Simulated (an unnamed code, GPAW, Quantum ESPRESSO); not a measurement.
# Monolayer HgI2: surface electronic structure, part 2 of 8

Wanted: the bands by layer, the work function or ionisation potential, and valence spectra of monolayer HgI2. Spin–orbit coupling is left out of the bands unless a step names it.

unnamed code, Quantum ESPRESSO 7.5 and GPAW 26.7.0; DFT, LDA, plane-wave PAW, default files, scalar-relativistic (the session's first sound run).

So far, gap on the k-mesh (eV): step 2 (the crystal that the slab is cut from) 1.89.

## 3. Relaxation

System of this step: HgI2. The cell holds 3 atoms: 2 I and 1 Hg. Its edges and angles: a = 4.396 Å, b = 4.396 Å, c = 18.705 Å, α = 90.0°, β = 90.0°, γ = 65.2°. It derives from HgI2. How the cell was made: sheets cut from a layered crystal; 1 sheet. Regions: L1, 1 atom (1 I); L2, 1 atom (1 Hg); L3, 1 atom (1 I). Vacuum lies along c.

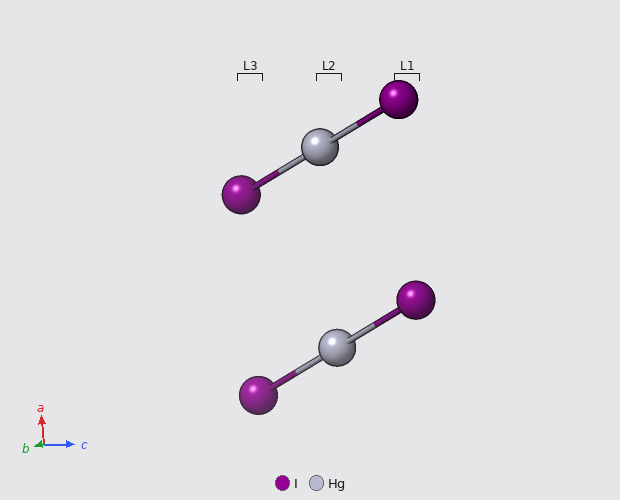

The cell of this step (iodine purple, mercury light grey). 2×1×1 cells are drawn.

The cut or typed positions aren't at rest, and spectra shift with geometry, so the relaxation comes first. A dispersion term is on. Its parameters are those fitted for PBE, a rough choice beside LDA, which binds strongly by itself.

File input.yaml:

```yaml
crystal:
  lattice:
    - [4.395733097, 0.0, 0.0]
    - [1.847015004, 3.988860118, 0.0]
    - [0.0, 0.0, 18.7046551]
  atoms:
    - { symbol: I, position: [0.5931, 0.5931, 0.599030297] }
    - { symbol: Hg, position: [0.3414, 0.3414, 0.500037271] }
    - { symbol: I, position: [0.0894, 0.0894, 0.400969703] }
kpoints:
  mp_grid: { grid: [6, 6, 1] }
scf:
  occupations: { method: fermi_dirac, width: 0.02 }
  n_extra_bands: 8
hamiltonian:
  xc: lda
  pseudopotentials: { kind: paw }
  dispersion: d3bj
output:
  forces: true
  write_potential: true
  volumetric_format: []
relax:
  f_tol: 0.03
  max_steps: 45
  cell: { fix: [c, alpha, beta] }
```

The run is started by

```sh
$ dft run input.yaml --threads 8 --pin off --max-ram 14336MiB --backend cpu --events-out ev --progress --plain --runs-dir out
```

Numbers of over 12 decimals in the logs are rounded to 6 here.

Log:

```text
Warning: the engine holds no damping parameters fitted to this dispersion correction and functional, so the run takes those fitted to pbe (hamiltonian.dispersion, under Limitations)
[...]
Crystal: 3 atoms, lattice volume = 327.967 Å³
Basis set: ecut = 420 eV, 6417 PW (Γ)
Bands: 35, of which v1, the nominal top of the filled ones, is band 27 counted from 1 (26 counted from 0)
Symmetry: 2 space group operations
[...]
k-points: 13 of 36 (time reversal used)
[...]
SCF iter   1: F=—  HF=-28235.251332 eV  |F-HF|=—  |Δ(HF+E_count)|=         —  Δρ=2.58e-3  dr2=9.98e-3  ethr=1.77e-3  ⟨swp⟩=11.2  Hψ=2617  notcnv=0  defer=1
[...]
SCF iter   8: F=-28235.250552 eV  HF=-28235.250552 eV  |F-HF|=3.49e-9  |Δ(HF+E_count)|=   3.77e-8  Δρ=1.74e-6  dr2=1.66e-8  ethr=1.85e-10  ⟨swp⟩=9.6  Hψ=2659  notcnv=0
SCF 1 converged in 8 iterations: F = -28235.250552 eV  dr2 = 1.66e-8
[...]
relax step   1: F+E_penalty+E_count = -28235.25055222 eV  Δ(F+E_penalty+E_count) = +0.000e0 eV  max|allowed force component| = 3.743e-1 eV/Å  Δτ_max = 0.0000 Å  P = -0.815 GPa  Ω = 327.967 Å³  fix = [c, alpha, beta]  reactions: c -0.667 GPa; alpha +0.016, beta +0.016 GPa/rad  (8 SCF iters, dr2 threshold 1.00e-7 eV, accepted)
Crystal: 3 atoms, lattice volume = 314.440 Å³
Basis set: ecut = 420 eV, 6161 PW (Γ)
[...]
iter 1 solved again at ethr=4.84e-5 eV; its pass at ethr=3.10e-3 eV (dr2=2.61e-2 eV) is discarded
[...]
SCF iter   7: F=-28235.359818 eV  HF=-28235.359818 eV  |F-HF|=1.51e-8  |Δ(HF+E_count)|=   1.53e-7  Δρ=3.64e-6  dr2=3.60e-8  ethr=5.56e-10  ⟨swp⟩=10.3  Hψ=2959  notcnv=0
SCF 2 converged in 7 iterations: F = -28235.359818 eV  dr2 = 3.60e-8
[...]
relax step   2: F+E_penalty+E_count = -28235.35981822 eV  Δ(F+E_penalty+E_count) = -1.093e-1 eV  max|allowed force component| = 2.562e-1 eV/Å  Δτ_max = 0.1950 Å  P = -0.014 GPa  Ω = 314.440 Å³  energy of the carried Pulay correction = +9.113e-4 eV  fix = [c, alpha, beta]  reactions: c +0.438 GPa; alpha -0.312, beta -0.312 GPa/rad  (7 SCF iters, dr2 threshold 3.00e-7 eV, accepted)
Crystal: 3 atoms, lattice volume = 297.659 Å³
Basis set: ecut = 420 eV, 5759 PW (Γ)
[...]
SCF iter   6: F=-28235.414444 eV  HF=-28235.414444 eV  |F-HF|=5.86e-8  |Δ(HF+E_count)|=   7.92e-8  Δρ=3.53e-6  dr2=8.31e-8  ethr=5.56e-10  ⟨swp⟩=10.2  Hψ=2956  notcnv=0
SCF 3 converged in 6 iterations: F = -28235.414444 eV  dr2 = 8.31e-8
relax step   3: F+E_penalty+E_count = -28235.41444357 eV  Δ(F+E_penalty+E_count) = -5.463e-2 eV  max|allowed force component| = 3.440e-1 eV/Å  Δτ_max = 0.0887 Å  P = +0.290 GPa  Ω = 297.659 Å³  energy of the carried Pulay correction = +2.121e-3 eV  fix = [c, alpha, beta]  reactions: c +0.620 GPa; alpha -0.305, beta -0.305 GPa/rad  (6 SCF iters, dr2 threshold 3.00e-7 eV, accepted)
[...]
relax step   4: F+E_penalty+E_count = -28235.45115394 eV  Δ(F+E_penalty+E_count) = -3.671e-2 eV  max|allowed force component| = 1.008e-1 eV/Å  Δτ_max = 0.0918 Å  P = +0.205 GPa  Ω = 282.020 Å³  energy of the carried Pulay correction = +3.337e-3 eV  fix = [c, alpha, beta]  reactions: c +0.177 GPa; alpha -0.140, beta -0.140 GPa/rad  (7 SCF iters, dr2 threshold 3.00e-7 eV, accepted)
[...]
relax step   5: F+E_penalty+E_count = -28235.47424763 eV  Δ(F+E_penalty+E_count) = -2.309e-2 eV  max|allowed force component| = 1.041e-1 eV/Å  Δτ_max = 0.1165 Å  P = -0.245 GPa  Ω = 281.981 Å³  energy of the carried Pulay correction = +3.341e-3 eV  fix = [c, alpha, beta]  reactions: c -0.210 GPa; alpha +0.016, beta +0.016 GPa/rad  (6 SCF iters, dr2 threshold 3.00e-7 eV, accepted)
[...]
relax step   6: F+E_penalty+E_count = -28235.48339343 eV  Δ(F+E_penalty+E_count) = -9.146e-3 eV  max|allowed force component| = 1.164e-1 eV/Å  Δτ_max = 0.1043 Å  P = +0.193 GPa  Ω = 273.851 Å³  energy of the carried Pulay correction = +4.011e-3 eV  fix = [c, alpha, beta]  reactions: c +0.230 GPa; alpha -0.041, beta -0.041 GPa/rad  (7 SCF iters, dr2 threshold 3.00e-7 eV, accepted)
[...]
relax step   7: F+E_penalty+E_count = -28235.48542100 eV  Δ(F+E_penalty+E_count) = -2.028e-3 eV  max|allowed force component| = 3.550e-2 eV/Å  Δτ_max = 0.0128 Å  P = +0.067 GPa  Ω = 274.066 Å³  energy of the carried Pulay correction = +3.993e-3 eV  fix = [c, alpha, beta]  reactions: c +0.068 GPa; alpha -0.032, beta -0.032 GPa/rad  (5 SCF iters, dr2 threshold 3.00e-7 eV, accepted)
[...]
relax step   8: F+E_penalty+E_count = -28235.48866445 eV  Δ(F+E_penalty+E_count) = -3.243e-3 eV  max|allowed force component| = 5.883e-3 eV/Å  Δτ_max = 0.0917 Å  P = -0.003 GPa  Ω = 274.516 Å³  energy of the carried Pulay correction = +3.955e-3 eV  fix = [c, alpha, beta]  reactions: c +0.007 GPa; alpha -0.008, beta -0.008 GPa/rad  (6 SCF iters, dr2 threshold 7.88e-8 eV, accepted)
[...]
SCF iter   1: F=—  HF=-28235.485632 eV  |F-HF|=—  |Δ(HF+E_count)|=         —  Δρ=1.35e-4  dr2=6.91e-6  ethr=5.60e-6  ⟨swp⟩=4.2  Hψ=3551  notcnv=0
eigensolver tolerance schedule: the retry pair's looser diagonalisation over-reported the residual by 436.65 of it (diagonalisation noise at 3.78 of the residual, at the tolerance the schedule requests for it); recorded, not acted on — ethr = c·dr2/N_el stays at c = 1.0e-1
[...]
SCF iter   2: F=—  HF=-28235.485648 eV  |F-HF|=—  |Δ(HF+E_count)|=   1.59e-5  Δρ=6.51e-5  dr2=1.63e-6  ethr=1.28e-8  ⟨swp⟩=2.6  Hψ=866  notcnv=0
[...]
SCF iter   7: F=-28235.485733 eV  HF=-28235.485733 eV  |F-HF|=6.55e-11  |Δ(HF+E_count)|=  3.64e-11  Δρ=1.34e-7  dr2=2.76e-11  ethr=1.00e-12  ⟨swp⟩=6.4  Hψ=2466  notcnv=0
SCF 9 converged in 7 iterations: F = -28235.485733 eV  dr2 = 2.76e-11
[...]
relax step   9: F+E_penalty+E_count = -28235.48573275 eV  Δ(F+E_penalty+E_count) = +2.932e-3 eV  max|allowed force component| = 5.823e-3 eV/Å  Δτ_max = 0.0000 Å  P = -0.008 GPa  Ω = 274.516 Å³  fix = [c, alpha, beta]  reactions: c +0.005 GPa; alpha -0.008, beta -0.008 GPa/rad  stress off target by 3.30e-2 GPa on what of the cell is left free  SCF on the basis re-selected at this cell (its energy is not comparable with the rows above)  (7 SCF iters)
basis re-selected at this cell: Δ(F+E_penalty+E_count) = +2.932e-3 eV, ΔP = -0.005 GPa vs the last step (what re-selecting the basis moved, of the pressure what is left beyond the Pulay correction that the steps carried, after the strain that the cell walked since its last selection, with what the two solves' SCF thresholds leave and, on support functions, any second-order correction that the steps lacked; it is no m [...]
WARN: The output density's exchange-correlation potential varies sharply where the density is thin. Do not read a vacuum level from v_tot or v_xc, or from such a field of the output density. On a cell that repeats whose density bears no net charge and no dipole along the vacuum's axis use v_es (v_loc + v_h of the components); under efield.dipole_correction with no amplitude use v_es + v_field, which holds any externa [...]
SCF converged after 7 iterations
Free energy (F): -28235.485733 eV
[...]
Internal energy: -28235.485733 eV  (E = F + TS)
E sigma→0 (E₀):  -28235.485733 eV
Fermi energy:    -0.357281 eV
[...]
--- Forces (eV/Å), atoms counted from 1 ---
  atom   1  I      0.00582297     0.00372064     0.00513879
  atom   2  Hg    -0.00002369    -0.00001514    -0.00004712
  atom   3  I     -0.00579974    -0.00370580    -0.00509436
  max |Σ_I F_I| component: 2.70e-6 eV/Å
--- Stress (GPa, compression-positive) ---
       -0.022158      -0.017031       0.011751
       -0.017031      -0.006385       0.007508
        0.011751       0.007508       0.005323
  P = ⅓ Tr σ = -0.0077 GPa (-0.077 kbar)
--- Band table (eV; the first three rows and the last of 13) ---
  k-point 0: bands = [... 23 lower, -1.6742, -1.6191, -0.9474, -0.9425, 0.9405, 3.1269, 4.5926, 4.5948, ... 4 higher]
  k-point 1: bands = [... 23 lower, -2.3808, -1.9490, -1.8479, -1.0606, 1.3958, 3.7651, 4.5064, 4.7904, ... 4 higher]
  k-point 2: bands = [... 23 lower, -3.0237, -2.5211, -1.7767, -1.2071, 0.7199, 3.6990, 4.7984, 5.5251, ... 4 higher]
  k-point 12: bands = [... 23 lower, -3.1967, -2.7635, -1.5851, -1.2534, 0.2403, 3.5904, 4.6768, 5.1277, ... 4 higher]
--- Relaxed structure (8 steps of the walk, 8 accepted, 1 SCFs on fresh bases) ---
  F+E_penalty+E_count = -28235.48573275 eV   max|allowed force component| = 5.823e-3 eV/Å   (the final SCF, on the basis selected at the relaxed cell)
  cell:  # Å, volume = 274.5157 Å³
    - [4.115637, 0.191156, 0]
    - [1.902786, 3.654369, 0]
    - [0, 0, 18.7046551]
  atoms:
    - { symbol: I, position: [0.672304, 0.672304, 0.592643] }
    - { symbol: Hg, position: [0.341301, 0.341301, 0.500013] }
    - { symbol: I, position: [0.010294, 0.010294, 0.407382] }
```

The job ended after 22 s (8 threads of Arm Neoverse N1, shared host; peak memory 0.86 GiB; 2.7 min of CPU time).

Step by step:

```tsv
step	energy less that of the first step (eV)	largest force component (eV/Å)	pressure (GPa)	volume (Å³)
1	0.0000	0.3743	-0.81	327.97
2	-0.1093	0.2562	-0.01	314.44
3	-0.1639	0.3440	0.29	297.66
4	-0.2006	0.1008	0.20	282.02
5	-0.2237	0.1041	-0.25	281.98
6	-0.2328	0.1164	0.19	273.85
7	-0.2349	0.0355	0.07	274.07
8	-0.2381	0.0059	0.00	274.52
9*	-0.2352	0.0058	-0.01	274.52
```

Relaxation steps marked * repeat the geometry before them on a plane-wave basis chosen anew for their cell, so energy and pressure can jump there.

The run keeps the 2 symmetry operations that it works with, so distortions that break them were not tested.

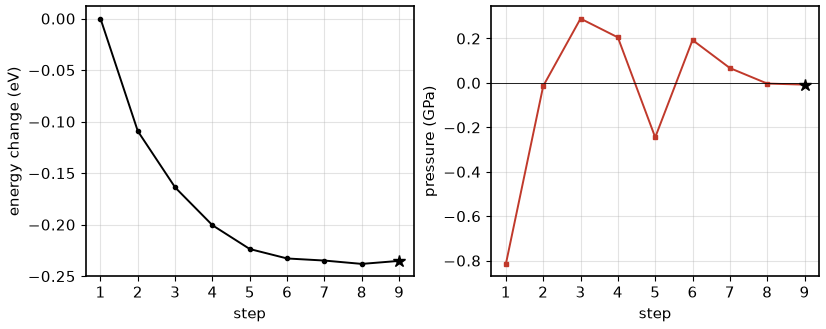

Energy and pressure along the relaxation. Stars mark steps on a basis chosen anew.

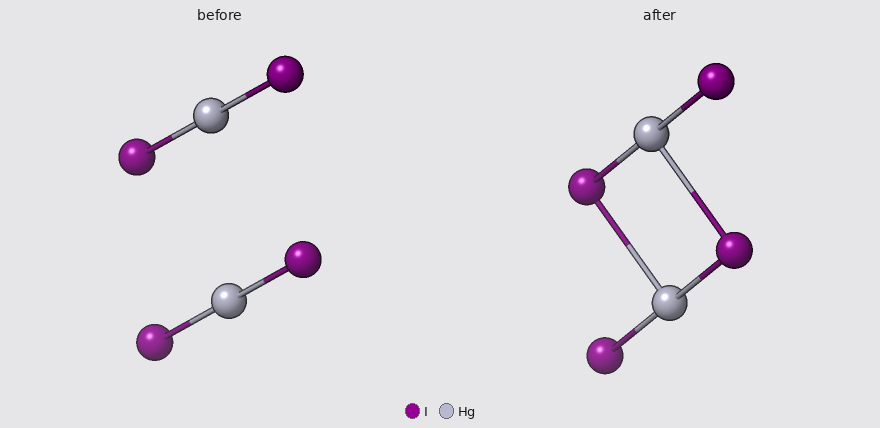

The structure before and after the relaxation, drawn at the same scale.

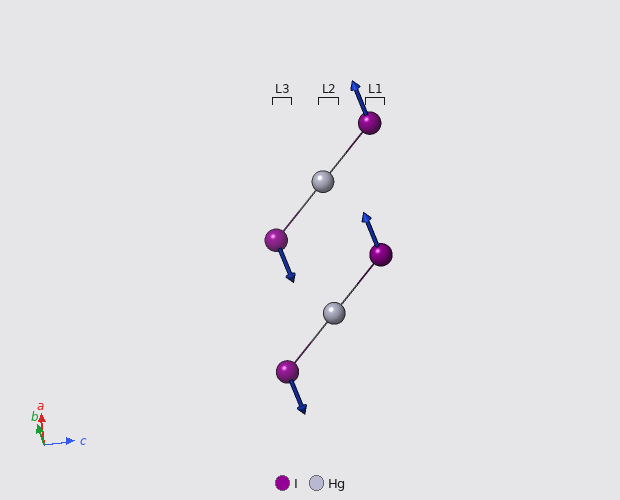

Displacements in the relaxation, exaggerated, measured against the changing cell; the longest in the cell stands for 0.58 Å. 2×1×1 cells are drawn.

```tsv
cell as run	before	after	change
a (Å)	4.396	4.120	-6.3 %
b (Å)	4.396	4.120	-6.3 %
γ (°)	65.15	59.84	-8.2 %
```

The atoms that moved most (Å, along periodic axes as changes of fractional coordinates times the final cell, across vacuum about the mean position):

```tsv
atom	dx	dy	dz	length
I1	0.477	0.305	-0.119	0.578
I3	-0.476	-0.304	0.120	0.578
```

Final coordinates:

```xyz
3
Lattice="4.1156 0.1912 0.0000 1.9028 3.6544 0.0000 0.0000 0.0000 18.7047" Properties=species:S:1:pos:R:3
I     4.0462    2.5854   11.0852
Hg    2.0541    1.3125    9.3526
I     0.0620    0.0396    7.6199
```

This step gave:

```yaml
free_energy: -28235.4857 eV
fermi_energy: -0.3573 eV
symmetry_operations: 2
pressure: -0.007740 GPa
gap_on_the_k_mesh: 1.180 eV
ionisation_potential_upper_face: 5.941 eV
upper_vacuum_level_less_the_lowest_empty_level_kohn_sham_affinity: 4.761 eV
ionisation_potential_lower_face: 5.941 eV
```

Moves this large partly reflect the lattice, which isn't this functional's own: the parent crystal stands at -1.4 GPa.

(Continued in part 3 of 8.)

[Logs are printed without paths, hosts, clocks, repeated set-up lines and the standing remarks that a program may print on its own settings, such as how far it seeks lower states.]

[Hosts, paths, dates, database ids (printed as entryN), source tags and the programs' standing remarks are cut or masked in the printed files.]

[Maps of the electrostatic potential energy from the unnamed code leave out the sawtooth potential of an applied field or a dipole correction, so their vacuum need not be flat; work functions include it.]
